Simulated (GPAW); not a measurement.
# Te: how losses change with momentum transfer

Tellurium (Te), space group P3₁21 (No. 152), a = 4.454 Å and c = 5.924 Å. GPAW computed the loss function with PBE in the random-phase approximation, with local fields, on 12 × 12 × 7 k-points and with Lorentzian lines of 0.30 eV full width. Each curve belongs to one momentum that the fast electron hands over, and is widened by a Gaussian of 0.8 eV, much as a spectrometer would do.

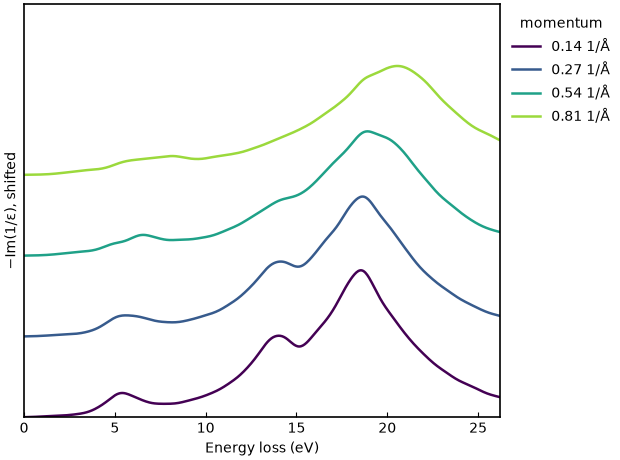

```
momentum (1/Å)  highest point (eV)  its height
          0.14                18.6        2.48
          0.27                18.7        2.36
          0.54                18.9        2.10
          0.81                20.6        1.84
```

The highest point moves up with momentum, from 18.6 to 20.6 eV. Such a step can come from weight that passes from one maximum to another, rather than from one excitation that shifts. All momenta lie at a right angle to the main axis.

Small ripples in the curves can come from the mesh.

Wall times in the study that this comes from, which may hold more runs than are used here (GPAW, PBE, Te, 3 atoms, cutoff 500 eV), all on 1 thread of Arm Neoverse V1, shared host:

| run | k-mesh | local-field cutoff | wall time |
| --- | --- | --- | --- |
| SCF | 6×6×4 | – | 22 s |
| states at fixed density | 12×12×7 | – | 22 min |
| loss spectrum | 12×12×7 | 80 eV | 11 min |

Each time is that of one step. Some steps read the files of earlier runs, which need not all be listed here.
